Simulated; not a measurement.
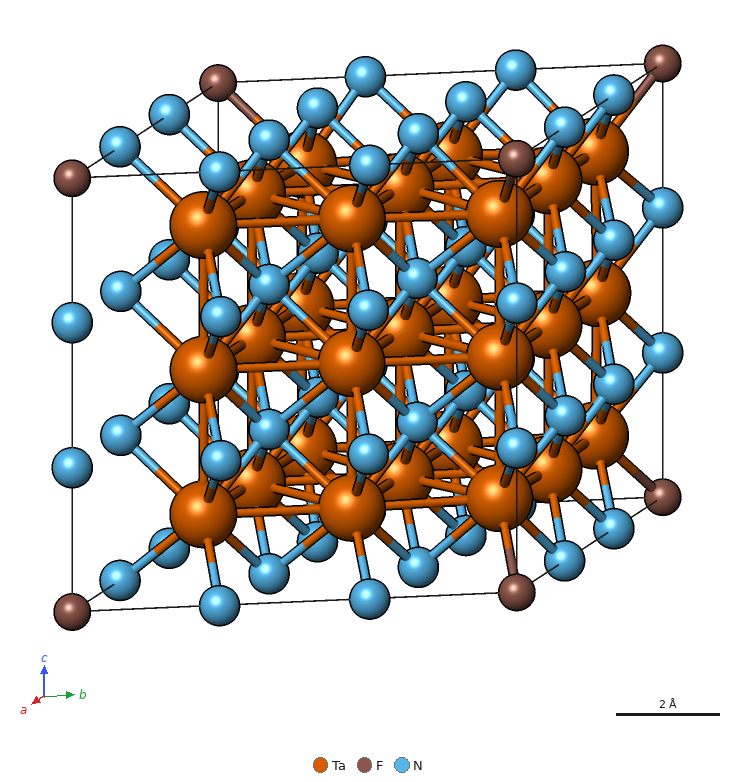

Fig. 1: The structure (ball-and-stick view of the cell of the calculation, seen slightly off an axis). An atom can appear more than once, as a periodic image. Near neighbours in the periodic cell (some may lie outside the picture): Ta has 1 F at 2.30 Å, 5 N at 2.18 to 2.23 Å and 8 Ta at 2.83 to 3.03 Å; Ta has 6 N at 2.22 to 2.24 Å and 8 Ta at 2.83 to 2.94 Å; F has 6 Ta at 2.30 Å; N has 6 Ta at 2.18 to 2.24 Å.

**Run report: Ta27N26F, single-point calculation (part 1 of 2)**

The run: single-point calculation of Ta27N26F (defect cell, 54 atoms in the cell). Method and program: DFT PBE, scalar-relativistic, plane waves, PAW, spin-polarised.

The structure derives from an entry of the Crystallography Open Database.

**The input**
```yaml
crystal:
  lattice:
    - [8.814, 0.0, 0.0]
    - [-4.407, 7.633148, 0.0]
    - [0.0, 0.0, 8.649]
  atoms:
    - { symbol: Ta, position: [0.1150952988, 0.2295890226, 0.1716741267], spin: -0.03 }
    - { symbol: Ta, position: [0.1111932142, 0.221768761, 0.4993037593] }
    - { symbol: Ta, position: [0.1151003207, 0.2296012971, 0.8269230219], spin: -0.03 }
    - { symbol: Ta, position: [0.1116817214, 0.5559155332, 0.1658922501], spin: -0.01 }
    - { symbol: Ta, position: [0.1116826438, 0.5558880075, 0.4993093874] }
    - { symbol: Ta, position: [0.1116976708, 0.5559164325, 0.8327165012], spin: -0.01 }
    - { symbol: Ta, position: [0.1150874205, 0.8856293175, 0.1716860187], spin: -0.03 }
    - { symbol: Ta, position: [0.1111753606, 0.8895527641, 0.4993143263] }
    - { symbol: Ta, position: [0.1151010951, 0.8856484252, 0.8269235877], spin: -0.03 }
    - { symbol: Ta, position: [0.4443949149, 0.2222715642, 0.1658805715] }
    - { symbol: Ta, position: [0.4453198475, 0.2227054551, 0.499304847] }
    - { symbol: Ta, position: [0.4444109514, 0.2222819427, 0.8327380862] }
    - { symbol: Ta, position: [0.4448309823, 0.5559167562, 0.1659026309], spin: -0.01 }
    - { symbol: Ta, position: [0.4448308821, 0.5558878449, 0.4993094699] }
    - { symbol: Ta, position: [0.4448404497, 0.5559223542, 0.8327108183], spin: -0.01 }
    - { symbol: Ta, position: [0.4448351271, 0.8890605776, 0.1658898925], spin: -0.01 }
    - { symbol: Ta, position: [0.4448174819, 0.8890163505, 0.499310129] }
    - { symbol: Ta, position: [0.4448378908, 0.889055323, 0.832719565], spin: -0.01 }
    - { symbol: Ta, position: [0.7784793205, 0.2222685579, 0.165887608] }
    - { symbol: Ta, position: [0.7780090892, 0.2226997981, 0.4993076483] }
    - { symbol: Ta, position: [0.778484475, 0.2222737779, 0.8327397302] }
    - { symbol: Ta, position: [0.7784683228, 0.556340201, 0.1658732196] }
    - { symbol: Ta, position: [0.7780098576, 0.5553940201, 0.4992987212] }
    - { symbol: Ta, position: [0.7784738513, 0.5563401778, 0.8327378843] }
    - { symbol: Ta, position: [0.7711515795, 0.8856490245, 0.1716773886], spin: -0.03 }
    - { symbol: Ta, position: [0.7789811888, 0.8895472413, 0.4993114095] }
    - { symbol: Ta, position: [0.7711694315, 0.8856462956, 0.826939705], spin: -0.03 }
    - { symbol: F, position: [0.0005162583, 0.0002586725, -0.0006540359], spin: -0.03 }
    - { symbol: "N", position: [0.0004544791, 0.0002963525, 0.3320800429] }
    - { symbol: "N", position: [0.0004583265, 0.0002957543, 0.6665123024] }
    - { symbol: "N", position: [0.0018545732, 0.3320757109, -0.0007063145] }
    - { symbol: "N", position: [0.000822424, 0.3346643316, 0.3332990994] }
    - { symbol: "N", position: [0.0008021627, 0.3346496993, 0.6653087965] }
    - { symbol: "N", position: [0.0018529825, 0.669924877, -0.0006911676] }
    - { symbol: "N", position: [0.0008041893, 0.6662832248, 0.333294736] }
    - { symbol: "N", position: [0.0008082473, 0.6662786482, 0.6653071456] }
    - { symbol: "N", position: [0.3308359451, -0.0010945356, -0.0007039099] }
    - { symbol: "N", position: [0.3344543035, -9.24991e-05, 0.3332897392] }
    - { symbol: "N", position: [0.3344521338, -9.41938e-05, 0.6653166289] }
    - { symbol: "N", position: [0.3308294985, 0.3320769262, -0.0006998534] }
    - { symbol: "N", position: [0.3344617158, 0.3346524406, 0.3333060755] }
    - { symbol: "N", position: [0.3344620746, 0.3346446612, 0.6653012839] }
    - { symbol: "N", position: [0.3337846853, 0.6669445634, -0.0007001792] }
    - { symbol: "N", position: [0.3337810759, 0.6669340455, 0.333124806] }
    - { symbol: "N", position: [0.3337785156, 0.6669236182, 0.6654886699] }
    - { symbol: "N", position: [0.6686920645, -0.0010921416, -0.0006941914] }
    - { symbol: "N", position: [0.666064547, -9.70184e-05, 0.3332882586] }
    - { symbol: "N", position: [0.6660725922, -0.0001065364, 0.6653265954] }
    - { symbol: "N", position: [0.6671192123, 0.3336253878, -0.0006900491] }
    - { symbol: "N", position: [0.6671125863, 0.3336071011, 0.3322427224] }
    - { symbol: "N", position: [0.6671158439, 0.3336023414, 0.6663590422] }
    - { symbol: "N", position: [0.6686794376, 0.6699234081, -0.0007049553] }
    - { symbol: "N", position: [0.666096983, 0.6662792798, 0.3333054943] }
    - { symbol: "N", position: [0.6660986645, 0.6662643906, 0.6653048463] }
magnetization:
  spin_polarized: true
basis:
  ecutwfc: 420
  fft_grid_basis: typed
kpoints:
  mp_grid: { grid: [3, 3, 2] }
hamiltonian:
  xc: pbe
  pseudopotentials: { kind: paw }
scf:
  occupations: { method: gaussian, width: 0.05 }
  n_extra_bands: 20
output:
  forces: true
  stress: false
  eigenvalues: true
  bader: false
  write_density: false
  volumetric_format: npy
  populations: true
  band_densities:
    - { e_range: [-0.25, 0.25] }
    - { e_range: [-1.2, 0.0] }
    - { e_range: [0.0, 1.2] }
  dos:
    e_range: [-30, 8]
    de: 0.02
    method: { smearing: { sigma: 0.03, scheme: gaussian } }
    projected: { site_lists: { F: [F], "N": ["N"], Ta: [Ta] } }
checkpoint:
  read: start.run
  write: ck
  compress: false
  write_wavefunctions: false
  write_every: 100000
```

Machine: 8 threads of Arm Neoverse V2, 24 GiB of memory available, shared host.

Run as:
```bash
dft run input.yaml --threads 8 --pin off --max-ram 16384MiB --backend cpu --events-out ev --progress --plain --runs-dir out
```

**The program's output**
```
Warning: the band count 264 (scf.n_extra_bands) hosts the net moment |M| = 0.2700 μB (N_el = 488) but caps the reachable moment at 2·n_bands − N_el = 40.0000 μB, below the 299 bands that the automatic rule leaves for it — a moment growing past the seed, or the majority channel's smearing tail, pins there with fewer empty majority states than that count leaves; raise or omit scf.n_extra_bands unless the cap is intended
Warning: checkpoint.read: spin seed differs: saved 7a65c27d6255…, current e0ea741007ef…; the loaded state replaces the seed-built initial guess (but the starting_ns of a DFT+U solve that opens without the state's occupation matrices), so the run may converge into the producing seed's basin, or, where the symmetry group that follows from this deck's starting moments and starting_ns does not hold the saved magnetisation, lose that magnetisation at its first build. Where atoms have moved since the state was saved, this difference can also decide whether moments are moved with them. A self-consistent run of this deck without the state starts from its starting moments and, under a DFT+U term, its starting_ns
scf.n_extra_bands = 20 over 244 filled bands (N_el = 488.0): the run solves 264 bands
Engine: dft, aarch64-unknown-linux-gnu
Pseudopotentials: kind: paw
Pseudopotential: Ta, paw, valence charge 13, recommended cutoff 420 eV (normal), Ta.paw
Pseudopotential: F, paw, valence charge 7, recommended cutoff 420 eV (normal), F.paw
Pseudopotential: N, paw, valence charge 5, recommended cutoff 420 eV (normal), N.paw
Functional definition: PBE
  parameter kappa = 0.804
  parameter beta = 0.06672455060314922
  exchange = pbe_x(kappa = kappa, mu = beta*pi^2/3)
  correlation = pbe_c(beta = beta)
Crystal: 54 atoms, lattice volume = 581.892 Å³
Basis set: ecut = 420 eV, 11435 PW (Γ), exchange–correlation on 120×120×120 points (8 copies of the dense FFT grid, shifted against one another)
Bands: 264, of which v1, the nominal top of the filled ones, is band 244 counted from 1 (243 counted from 0)
Symmetry: 1 space group operations
Space group: P1 (ITA 1), of the structure as read, at distance tolerance 8.3e-5 Å
Magnetic group: BNS 1.1 (UNI 1), of the structure as read, at distance tolerance 8.3e-5 Å
k-points: 10 of 18 (time reversal used)
Non-local potential: Ta, projectors of the file, l = 0: 3, l = 1: 2, l = 2: 2, l = 3: 1
Non-local potential: F, projectors of the file, l = 0: 2, l = 1: 2, l = 2: 1
Non-local potential: N, projectors of the file, l = 0: 2, l = 1: 2, l = 2: 1
PAW form: soft (Blöchl's): semilocal exchange-correlation on the pseudo side does not see the compensation charge
PAW one-centre angular grid: Ta, 590 points (default); XC on 64 Gauss nodes
PAW one-centre angular grid: F, 110 points (default); XC on 64 Gauss nodes
PAW one-centre angular grid: N, 110 points (default); XC on 64 Gauss nodes
Initial density: read from a saved state, or passed on in memory by an earlier SCF of this step, an earlier step, the calling program or the single point that the run made first
Stability of the state it starts from, as read at its close in the collinear treatment: not read negative (Ritz values of 1 − χ₀K, real part plus size of imaginary part, from 0.059 to 0.14, by its mixing steps under no symmetry); its run was given moments
Starting moments: Σ|m| = 0.27 μB on 13 of 54 sites; this step starts from the density that it was given
Initial wavefunctions: pseudopotential atomic-orbital guess
Functional: x = pbe(κ = 0.804, μ = 0.2195149727645171), c = pbe(β = 0.06672455060314922)
iter 1 solved again at ethr=1.54e-7 eV; its pass at ethr=3.10e-3 eV (dr2=7.49e-4 eV) is discarded
SCF iter   1: F=—  HF=-279018.589652 eV  |F-HF|=—  |Δ(HF+E_count)|=         —  Δρ=3.95e-7 (↑3.77e-7 ↓3.95e-7)  dr2=2.45e-9  dr2_m=3.36e-11  M=-0.540 μB ∫|m|=0.565 μB  β_m=0.30  ethr=1.54e-7  ⟨swp⟩=3.9  Hψ=34872  notcnv=0
eigensolver tolerance schedule: the retry pair's looser diagonalisation over-reported the residual by 306329.38 of it (diagonalisation noise at an unbounded share of the residual, at the tolerance the schedule requests for it); recorded, not acted on — ethr = c·dr2/N_el stays at c = 1.0e-1
preconditioner: auto → Kerker (q_TF=auto, 2.649 Å⁻¹)  [metal: Δε(μ)=0.009 eV  Ē_g=8.698 eV  σ=0.050 eV  W_gap=0.10  n_scr=198 (ndim 8)  ℏωp=25.3 eV  f_vac=0.000  D(μ)=18.77/eV (n_scr^D=144)]
spin=Collinear: Kerker preconditioning applied to the charge; magnetization (m = ρ↑ − ρ↓) channel mixes plain (no charge-response kernel on spin).
SCF iter   2: F=—  HF=-279018.590461 eV  |F-HF|=—  |Δ(HF+E_count)|=   8.09e-4  Δρ=1.96e-7 (↑1.96e-7 ↓1.50e-7)  dr2=6.25e-10  dr2_m=2.73e-11  M=-0.540 μB ∫|m|=0.565 μB  β_m=0.27  ethr=1.00e-12  ⟨swp⟩=9.3  Hψ=20801  notcnv=0
SCF iter   3: F=-279018.590461 eV  HF=-279018.590461 eV  |F-HF|=1.16e-10  |Δ(HF+E_count)|=  1.16e-10  Δρ=1.47e-7 (↑1.47e-7 ↓1.08e-7)  dr2=2.87e-10  dr2_m=2.83e-11  M=-0.540 μB ∫|m|=0.565 μB  ethr=1.00e-12  ⟨swp⟩=1.0  Hψ=10660  notcnv=0
SCF 1 converged in 3 iterations: F = -279018.590461 eV  dr2 = 2.87e-10
  greatest PAW one-centre occupation: 0.999 electrons in one spin orbital (limit 2), on the Ta atom at site 13 (counted from 0), in its partial waves of l = 0
NSCF: frozen V_eff on 10 k-points
SCF converged after 3 iterations
Magnetization: -0.5398 μB (243.7301 up, 244.2699 down)
Absolute magnetization: 0.5660 μB (∫|ρ↑−ρ↓|, with the PAW one-centre terms)
Spin contamination: 0.0435 ħ² per cell (⟨S²⟩ above its minimum at these occupations)
Per-site moments (μB) at R_I (Å): [(-0.025456399097995495, 0.8998826782601679), (-0.0036679372615883005, 0.9176960390330604), (-0.025524355012601762, 0.8998559531360231), (-0.005583334139484454, 0.9176018293366782), (-0.0005658620850969398, 0.9143250262399726), (-0.005596596925632425, 0.9176331499137064), (-0.025319188207531883, 0.8998412398629911), (-0.003668987708052123, 0.9176404662420828), (-0.025374492712244276, 0.8998472560571412), (-0.0020049473352678946, 0.9187238746517545), (-0.0017550498457079569, 0.9180743837640989), (-0.002010403250254601, 0.9187321048763729), (-0.005569374554906618, 0.917649728492815), (-0.0005680221401455118, 0.9143291462871206), (-0.0055829903143330166, 0.9176411044320154), (-0.005586673776174928, 0.9175538473891193), (-0.0005653102204581389, 0.9143909886058171), (-0.0055998628847780145, 0.9175544615233255), (-0.0020172450867478545, 0.9186778662111066), (-0.0017519863320171226, 0.918075929978671), (-0.0020157093458538413, 0.918717390319525), (-0.0020086656522963677, 0.9187779024916464), (-0.0017557184391656098, 0.9180594385969071), (-0.0020075593610997247, 0.9188108121328685), (-0.02547618489108088, 0.8998320193917244), (-0.0036700211775669758, 0.9176881770543168), (-0.0255061898935544, 0.8998438737777067), (-0.02856137313035681, 0.9480881299921151), (0.00016252359388899926, 0.9177297987679905), (0.00016809222847645637, 0.9176404662420828), (-7.950713855195867e-5, 0.9164752329016046), (-0.0008459283762493824, 0.8998826782601679), (-0.0008466843116580871, 0.8998559531360231), (-8.785074938651735e-5, 0.916453900408119), (-0.0008481373828516948, 0.8998412398629911), (-0.0008477716375409072, 0.899915985963299), (-8.780366427576388e-5, 0.9165142198361387), (-0.0008477370817358018, 0.8998790136749815), (-0.0008475813022472262, 0.8998472560571412), (-7.426156068422711e-5, 0.9165119974274992), (-0.0008532834851211584, 0.8999441112613009), (-0.0008528983548727911, 0.8999107047245146), (7.436848099200734e-5, 0.9177113002806796), (7.153047199717901e-5, 0.9167896306754388), (7.156740138291516e-5, 0.9167895119483055), (-7.911772464372752e-5, 0.916474286037883), (-0.0008465620486291817, 0.8998320193917244), (-0.0008457619000273316, 0.8998438737777067), (0.00028937473794232835, 0.919180726664637), (-0.00041095563981086527, 0.9180939437554363), (-0.00040986410026503176, 0.9181045168431823), (-7.417874644840448e-5, 0.9164438123365937), (-0.000853352999423559, 0.8999440848025742), (-0.0008532268479532084, 0.8999882242429623)]
Free energy (F): -279018.590461 eV
Harris-Foulkes:  -279018.590461 eV  (|F-HF|=1.16e-10)
Internal energy: -279018.567001 eV  (E = F + TS)
E sigma→0 (E₀):  -279018.578731 eV
Entropy (-TS):   -0.023460 eV (-0.434 meV/atom)
Fermi energy:    20.768833 eV
--- Per-component energies (eV) ---
  E_band       = -1403.936390
  E_kinetic    = 13585.973190
  E_local      = -16598.813672  (includes V_loc(G=0)·N_el)
  E_nonlocal   = 1645.722487
  E_hartree    = 5627.694529
  E_xc         = -7585.271351
  E_vxc        = -7659.150742  (∫ρ·V_xc dr)
  E_paw        = -230230.705986  (= ΣΔE_a)
  E_vpaw       = -3633.065290  (= ΣTr[D̂ρ^β])
  E_aug_tail   = 0.007515  (compensation charges beyond the density's cutoff)
  E_ewald      = -45463.173713
  E_smearing   = -0.023460  (= −TS)
  E_closure    = 0.000000  (closes the sum)
  Σ components = -279018.590461   (vs F -279018.590461, Δ=0.00e0)
--- Forces (eV/Å), atoms counted from 1 ---
  atom   1  Ta     0.00103291     0.00121922     0.00276739
  atom   2  Ta     0.00028535    -0.00346715    -0.00046734
  atom   3  Ta     0.00197490    -0.00158104    -0.00046268
  atom   4  Ta     0.00223328    -0.00111754     0.00283511
  atom   5  Ta    -0.00022946     0.00329218    -0.00133667
  atom   6  Ta    -0.00142702    -0.00068387    -0.00267603
  atom   7  Ta     0.00197038     0.00247397     0.00121260
  atom   8  Ta     0.00244536    -0.00106678    -0.00310418
  atom   9  Ta     0.00171572    -0.00059666    -0.00066624
  atom  10  Ta     0.00303656    -0.00057395    -0.00005337
  atom  11  Ta    -0.00044723    -0.00064134     0.00008808
  atom  12  Ta     0.00134819    -0.00239224    -0.00235394
  atom  13  Ta     0.00090656    -0.00141866     0.00055211
  atom  14  Ta    -0.00034702     0.00245827    -0.00108580
  atom  15  Ta     0.00102295    -0.00256174    -0.00146010
  atom  16  Ta    -0.00027408    -0.00227354     0.00288684
  atom  17  Ta    -0.00013287     0.00151463    -0.00093351
  atom  18  Ta    -0.00015124    -0.00062290    -0.00243264
  atom  19  Ta    -0.00221435     0.00065802    -0.00153923
  atom  20  Ta    -0.00058834     0.00065830    -0.00025021
  atom  21  Ta    -0.00201385    -0.00127102    -0.00207185
  atom  22  Ta     0.00056967    -0.00211027     0.00189551
  atom  23  Ta     0.00014005     0.00278599     0.00154979
  atom  24  Ta     0.00145722    -0.00154422    -0.00262492
  atom  25  Ta     0.00086094    -0.00125933     0.00302693
  atom  26  Ta     0.00052640    -0.00082694    -0.00150753
  atom  27  Ta    -0.00129130    -0.00036483    -0.00389632
  atom  28  F     -0.00198493     0.00051032    -0.00064769
  atom  29  N     -0.00051593    -0.00066378    -0.00259404
  atom  30  N     -0.00067344    -0.00024730     0.00468733
  atom  31  N      0.00083939    -0.00163312     0.00163896
  atom  32  N      0.00060800    -0.00076920    -0.00113371
  atom  33  N      0.00218591     0.00085676     0.00130375
  atom  34  N     -0.00054233     0.00043522    -0.00068227
  atom  35  N      0.00187654     0.00032702    -0.00019575
  atom  36  N      0.00123692     0.00095465     0.00168707
  atom  37  N     -0.00184121    -0.00127800     0.00118909
  atom  38  N     -0.00167251    -0.00039741     0.00066553
  atom  39  N     -0.00078401     0.00034279     0.00053947
  atom  40  N     -0.00098583    -0.00152181     0.00072832
  atom  41  N     -0.00197739     0.00034440    -0.00205354
  atom  42  N     -0.00199978     0.00143658     0.00216310
  atom  43  N     -0.00071319     0.00223984     0.00083547
  atom  44  N     -0.00097681     0.00149234     0.00062000
  atom  45  N     -0.00074551     0.00250215    -0.00068485
  atom  46  N      0.00091319    -0.00132738     0.00025817
```

Time and hardware: the run behind this (54 atoms in its input, 3 SCF iterations) needed 4.3 min on 8 threads of Arm Neoverse V2. The machine was shared, so the time is rough. The program was a development build.
